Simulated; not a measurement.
# Run report: ZnSe, geometry relaxation (part 1 of 2)

System: ZnSe (4 atoms in the cell).
Method: DFT LDA, scalar-relativistic, plane waves, PAW, no spin polarisation.

The structure derives from a Materials Project entry. Figures and captions count atoms from 1; the log counts them from 0 in places.

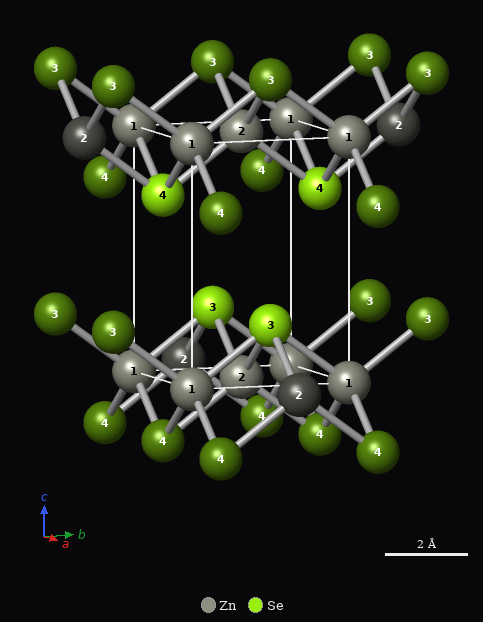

*The starting structure (ball-and-stick view of the cell of the calculation, seen slightly off an axis; neighbours outside the cell are drawn fainter; atoms are numbered from 1 in the order of the input).*

Near neighbours in the crystal (not all of them lie inside the picture): Zn has 4 Se at 2.54 Å; Se has 4 Zn at 2.54 Å.

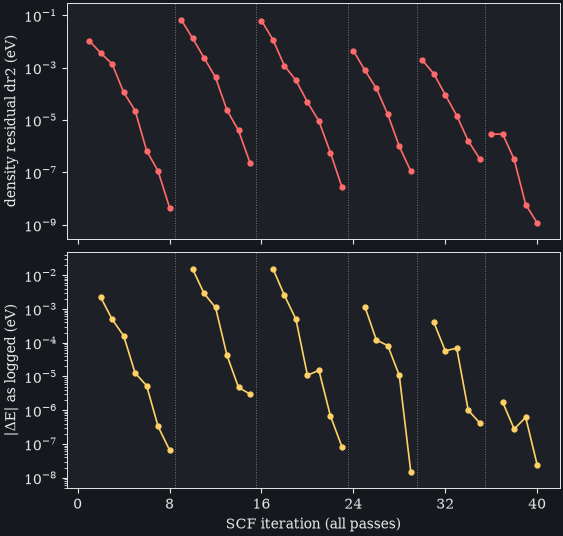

*Convergence of the self-consistent field: density residual dr2 and size of the energy change against the SCF iteration. The dotted lines part the SCF passes of the relaxation: geometry steps, rejected trials and re-solves on a re-selected basis.*

The 6 passes take 5 to 8 iterations each, 40 in all.

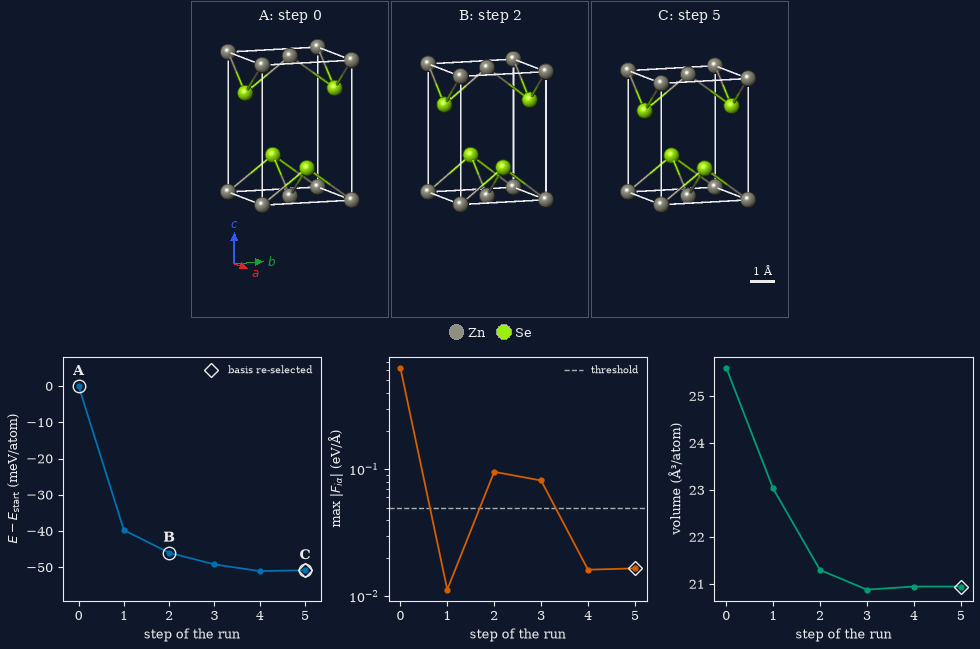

*Frames of the relaxation (ball-and-stick view of the cell of the calculation, seen slightly off an axis) above the curves, on which the letters mark them (the first geometry is step 0 here and step 1 in the log).*

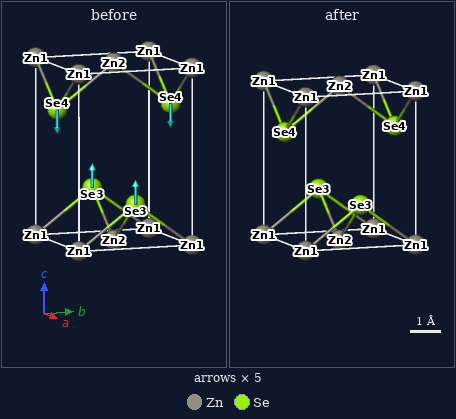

*Before (left) and after (right) the relaxation, at one scale (ball-and-stick view of the cell of the calculation, seen slightly off an axis). The teal arrows give the displacements (without the part carried along by the change of the cell), magnified 5 times.*

Over 4 geometry steps the energy falls by 51.0 meV per atom. The largest force component goes from 0.63 to 0.017 eV/Å. Pressure: −4.71 GPa at the start and −0.21 GPa at the end. The largest moves relative to the cell, 0.17 Å, are those of Se3 and Se4. Zn stays in place. Cell: a = b 4.108 → 3.989 Å (−2.9 %), c 6.070 → 5.265 Å (−13.3 %). Volume −18.2 %. Among the contacts that change: Zn1–Se3 2.540 → 2.477 Å. The space group stays P4/nmm (No. 129). A last SCF at the same geometry on a re-selected plane-wave basis shifts the energy by +0.2 meV per atom. (Atoms are counted from 1 in the order of the input.)

These pictures come from the run below.

## Input
```yaml
crystal:
  lattice:
    - [4.107702, 0.0, 0.0]
    - [0.0, 4.107702, 0.0]
    - [0.0, 0.0, 6.07035]
  atoms:
    - { symbol: Zn, position: [0.0, 0.0, 0.0] }
    - { symbol: Zn, position: [0.5, 0.5, 0.0] }
    - { symbol: Se, position: [0.0, 0.5, 0.24628] }
    - { symbol: Se, position: [0.5, 0.0, 0.75372] }
basis:
  ecutwfc: 520.0
kpoints:
  mp_grid: { grid: [6, 6, 4] }
hamiltonian:
  xc: lda
scf:
  occupations: { method: gaussian, width: 0.1 }
output:
  forces: true
  stress: true
  eigenvalues: true
relax:
  adjacent_minimum: "off"
  f_tol: 0.05
  max_steps: 80
  cell: { stress_tol: 0.5 }
```

Command:
```bash
dft run input.yaml --threads 1 --pin off --max-ram 2048MiB --backend cpu --events-out ev --progress --plain --runs-dir out
```

## The program's output
```
Engine: dft, x86_64-unknown-linux-gnu
Pseudopotentials: kind: paw
Pseudopotential: Zn, paw, valence charge 12, recommended cutoff 420 eV (normal), Zn.paw
Pseudopotential: Se, paw, valence charge 16, recommended cutoff 420 eV (normal), Se.paw
Functional definition: SPW92
  exchange = slater_x
  correlation = pw_c
Crystal: 4 atoms, lattice volume = 102.426 Å³
Basis set: ecut = 520 eV, 2775 PW (Γ)
Bands: 34, of which v1, the nominal top of the filled ones, is band 28 counted from 1 (27 counted from 0)
Symmetry: 16 space group operations
Space group: P4/nmm (ITA 129), of the structure as read, at distance tolerance 4.7e-5 Å
k-points: 30 of 144
Non-local potential: Zn, projectors of the file, l = 0: 2, l = 1: 2, l = 2: 3, l = 3: 1
Non-local potential: Se, projectors of the file, l = 0: 2, l = 1: 2, l = 2: 3, l = 3: 1
PAW form: soft (Blöchl's): semilocal exchange-correlation on the pseudo side does not see the compensation charge
PAW frozen core: Zn, regenerated for the run's functional, and the local potential with it (the file was generated under x = pbe(κ = 0.804, μ = 0.2195149727645171), c = pbe(β = 0.06672455060314922))
PAW frozen core: Se, regenerated for the run's functional, and the local potential with it (the file was generated under x = pbe(κ = 0.804, μ = 0.2195149727645171), c = pbe(β = 0.06672455060314922))
PAW one-centre angular grid: Zn, 590 points (default); XC on 64 Gauss nodes
PAW one-centre angular grid: Se, 590 points (default); XC on 64 Gauss nodes
Initial density: superposition of atomic densities (neutral atoms: chi_scale 0, normalization atom), corrected by the library's trained network
Initial wavefunctions: pseudopotential atomic-orbital guess
Functional: x = slater, c = lda
SCF iter   1: F=—  HF=-17260.790919 eV  |F-HF|=—  |Δ(HF+E_count)|=         —  Δρ=4.54e-3  dr2=1.07e-2  ethr=1.77e-3  ⟨swp⟩=5.6  Hψ=4264  notcnv=0
preconditioner: auto → Resta (q_TF=auto, 2.467 Å⁻¹)  ε∞=5.2  [insulator: Δε(μ)=1.691 eV  Ē_g=10.749 eV  σ=0.100 eV  W_gap=1.00  n_scr=28 (ndim 8)  ℏωp=22.0 eV  f_vac=0.222  D(μ)=0.00/eV (n_scr^D=0)  ε∞_Penn≈5.2]
SCF iter   2: F=—  HF=-17260.788678 eV  |F-HF|=—  |Δ(HF+E_count)|=   2.24e-3  Δρ=2.20e-3  dr2=3.65e-3  ethr=1.91e-5  ⟨swp⟩=2.0  Hψ=1713  notcnv=0
SCF iter   3: F=—  HF=-17260.788185 eV  |F-HF|=—  |Δ(HF+E_count)|=   4.93e-4  Δρ=1.46e-3  dr2=1.39e-3  ethr=6.52e-6  ⟨swp⟩=2.0  Hψ=1347  notcnv=0
SCF iter   4: F=—  HF=-17260.788025 eV  |F-HF|=—  |Δ(HF+E_count)|=   1.61e-4  Δρ=2.19e-4  dr2=1.15e-4  ethr=2.49e-6  ⟨swp⟩=2.0  Hψ=1270  notcnv=0
SCF iter   5: F=—  HF=-17260.788037 eV  |F-HF|=—  |Δ(HF+E_count)|=   1.27e-5  Δρ=9.86e-5  dr2=2.31e-5  ethr=2.06e-7  ⟨swp⟩=2.5  Hψ=1302  notcnv=0
SCF iter   6: F=—  HF=-17260.788043 eV  |F-HF|=—  |Δ(HF+E_count)|=   5.34e-6  Δρ=2.22e-5  dr2=6.84e-7  ethr=4.12e-8  ⟨swp⟩=2.0  Hψ=1144  notcnv=0
SCF iter   7: F=—  HF=-17260.788043 eV  |F-HF|=—  |Δ(HF+E_count)|=   3.30e-7  Δρ=7.81e-6  dr2=1.12e-7  ethr=1.79e-10  ⟨swp⟩=8.6  Hψ=5349  notcnv=0
SCF iter   8: F=-17260.788043 eV  HF=-17260.788043 eV  |F-HF|=4.08e-9  |Δ(HF+E_count)|=   6.59e-8  Δρ=2.23e-6  dr2=4.54e-9  ethr=1.79e-10  ⟨swp⟩=4.1  Hψ=3680  notcnv=0
SCF 1 converged in 8 iterations: F = -17260.788043 eV  dr2 = 4.54e-9
  greatest PAW one-centre occupation: 1.000 electrons in one spin orbital (limit 2), on the Se atom at site 3 (counted from 0), in its partial waves of l = 2
relax step   1: F+E_penalty+E_count = -17260.78804292 eV  Δ(F+E_penalty+E_count) = +0.000e0 eV  max|allowed force component| = 6.293e-1 eV/Å  Δτ_max = 0.0000 Å  P = -4.715 GPa  Ω = 102.426 Å³  (8 SCF iters, dr2 threshold 1.00e-7 eV, accepted)
Crystal: 4 atoms, lattice volume = 92.132 Å³
Basis set: ecut = 520 eV, 2517 PW (Γ)
Initial density: handed on by an earlier stage of this run
Initial wavefunctions: those handed on with the density
iter 1 solved again at ethr=1.22e-4 eV; its pass at ethr=3.10e-3 eV (dr2=6.81e-2 eV) is discarded
SCF iter   1: F=—  HF=-17260.966591 eV  |F-HF|=—  |Δ(HF+E_count)|=         —  Δρ=5.10e-3  dr2=6.88e-2  ethr=1.22e-4  ⟨swp⟩=1.1  Hψ=4756  notcnv=0
preconditioner: auto → Resta (q_TF=auto, 2.511 Å⁻¹)  ε∞=5.3  [insulator: Δε(μ)=1.738 eV  Ē_g=11.250 eV  σ=0.100 eV  W_gap=1.00  n_scr=28 (ndim 8)  ℏωp=23.2 eV  f_vac=0.161  D(μ)=0.00/eV (n_scr^D=0)  ε∞_Penn≈5.3]
SCF iter   2: F=—  HF=-17260.951073 eV  |F-HF|=—  |Δ(HF+E_count)|=   1.55e-2  Δρ=2.76e-3  dr2=1.34e-2  ethr=1.22e-4  ⟨swp⟩=2.0  Hψ=1324  notcnv=0
SCF iter   3: F=—  HF=-17260.948175 eV  |F-HF|=—  |Δ(HF+E_count)|=   2.90e-3  Δρ=1.47e-3  dr2=2.39e-3  ethr=2.40e-5  ⟨swp⟩=2.0  Hψ=1654  notcnv=0
SCF iter   4: F=—  HF=-17260.947065 eV  |F-HF|=—  |Δ(HF+E_count)|=   1.11e-3  Δρ=6.25e-4  dr2=4.23e-4  ethr=4.27e-6  ⟨swp⟩=2.0  Hψ=1520  notcnv=0
SCF iter   5: F=—  HF=-17260.947023 eV  |F-HF|=—  |Δ(HF+E_count)|=   4.19e-5  Δρ=1.29e-4  dr2=2.37e-5  ethr=7.56e-7  ⟨swp⟩=2.6  Hψ=2078  notcnv=0
SCF iter   6: F=—  HF=-17260.947018 eV  |F-HF|=—  |Δ(HF+E_count)|=   4.75e-6  Δρ=6.94e-5  dr2=4.03e-6  ethr=4.24e-8  ⟨swp⟩=2.0  Hψ=1809  notcnv=0
SCF iter   7: F=-17260.947021 eV  HF=-17260.947021 eV  |F-HF|=1.47e-8  |Δ(HF+E_count)|=   3.02e-6  Δρ=1.43e-5  dr2=2.35e-7  ethr=7.14e-10  ⟨swp⟩=5.8  Hψ=5205  notcnv=0
SCF 2 converged in 7 iterations: F = -17260.947021 eV  dr2 = 2.35e-7
relax step   2: F+E_penalty+E_count = -17260.94702139 eV  Δ(F+E_penalty+E_count) = -1.590e-1 eV  max|allowed force component| = 1.131e-2 eV/Å  Δτ_max = 0.0478 Å  P = -0.829 GPa  Ω = 92.132 Å³  energy of the carried Pulay correction = +3.960e-4 eV  (7 SCF iters, dr2 threshold 4.00e-7 eV, accepted)
Crystal: 4 atoms, lattice volume = 85.189 Å³
Basis set: ecut = 520 eV, 2293 PW (Γ)
iter 1 solved again at ethr=1.11e-4 eV; its pass at ethr=3.10e-3 eV (dr2=6.21e-2 eV) is discarded
SCF iter   1: F=—  HF=-17260.990728 eV  |F-HF|=—  |Δ(HF+E_count)|=         —  Δρ=7.15e-3  dr2=6.25e-2  ethr=1.11e-4  ⟨swp⟩=2.0  Hψ=6481  notcnv=0
preconditioner: auto → Resta (q_TF=auto, 2.544 Å⁻¹)  ε∞=5.5  [insulator: Δε(μ)=1.624 eV  Ē_g=11.398 eV  σ=0.100 eV  W_gap=1.00  n_scr=28 (ndim 8)  ℏωp=24.1 eV  f_vac=0.097  D(μ)=0.00/eV (n_scr^D=0)  ε∞_Penn≈5.5]
SCF iter   2: F=—  HF=-17260.974988 eV  |F-HF|=—  |Δ(HF+E_count)|=   1.57e-2  Δρ=3.49e-3  dr2=1.17e-2  ethr=1.11e-4  ⟨swp⟩=2.2  Hψ=1434  notcnv=0
SCF iter   3: F=—  HF=-17260.972461 eV  |F-HF|=—  |Δ(HF+E_count)|=   2.53e-3  Δρ=1.23e-3  dr2=1.18e-3  ethr=2.10e-5  ⟨swp⟩=2.0  Hψ=2035  notcnv=0
SCF iter   4: F=—  HF=-17260.971965 eV  |F-HF|=—  |Δ(HF+E_count)|=   4.96e-4  Δρ=7.01e-4  dr2=3.31e-4  ethr=2.11e-6  ⟨swp⟩=3.3  Hψ=1773  notcnv=0
SCF iter   5: F=—  HF=-17260.971976 eV  |F-HF|=—  |Δ(HF+E_count)|=   1.09e-5  Δρ=2.52e-4  dr2=4.88e-5  ethr=5.90e-7  ⟨swp⟩=2.1  Hψ=1702  notcnv=0
SCF iter   6: F=—  HF=-17260.971960 eV  |F-HF|=—  |Δ(HF+E_count)|=   1.52e-5  Δρ=1.17e-4  dr2=9.17e-6  ethr=8.72e-8  ⟨swp⟩=2.6  Hψ=1782  notcnv=0
SCF iter   7: F=—  HF=-17260.971961 eV  |F-HF|=—  |Δ(HF+E_count)|=   6.84e-7  Δρ=2.07e-5  dr2=5.75e-7  ethr=1.64e-8  ⟨swp⟩=2.4  Hψ=1804  notcnv=0
SCF iter   8: F=-17260.971961 eV  HF=-17260.971961 eV  |F-HF|=3.13e-10  |Δ(HF+E_count)|=   8.31e-8  Δρ=8.40e-6  dr2=2.79e-8  ethr=7.14e-10  ⟨swp⟩=8.1  Hψ=5551  notcnv=0
SCF 3 converged in 8 iterations: F = -17260.971961 eV  dr2 = 2.79e-8
relax step   3: F+E_penalty+E_count = -17260.97196095 eV  Δ(F+E_penalty+E_count) = -2.494e-2 eV  max|allowed force component| = 9.539e-2 eV/Å  Δτ_max = 0.0925 Å  P = +0.914 GPa  Ω = 85.189 Å³  energy of the carried Pulay correction = +6.877e-4 eV  (8 SCF iters, dr2 threshold 4.00e-7 eV, accepted)
Crystal: 4 atoms, lattice volume = 83.516 Å³
Basis set: ecut = 520 eV, 2285 PW (Γ)
iter 1 solved again at ethr=7.78e-6 eV; its pass at ethr=3.10e-3 eV (dr2=4.36e-3 eV) is discarded
```

The LDA cell relaxation behind this (4 atoms in its input) took 76 s of wall time on one thread of Intel Xeon Platinum 8259CL (Skylake/Cascade Lake), with a peak memory of 0.49 GiB. The host was shared, and the program was a development build.
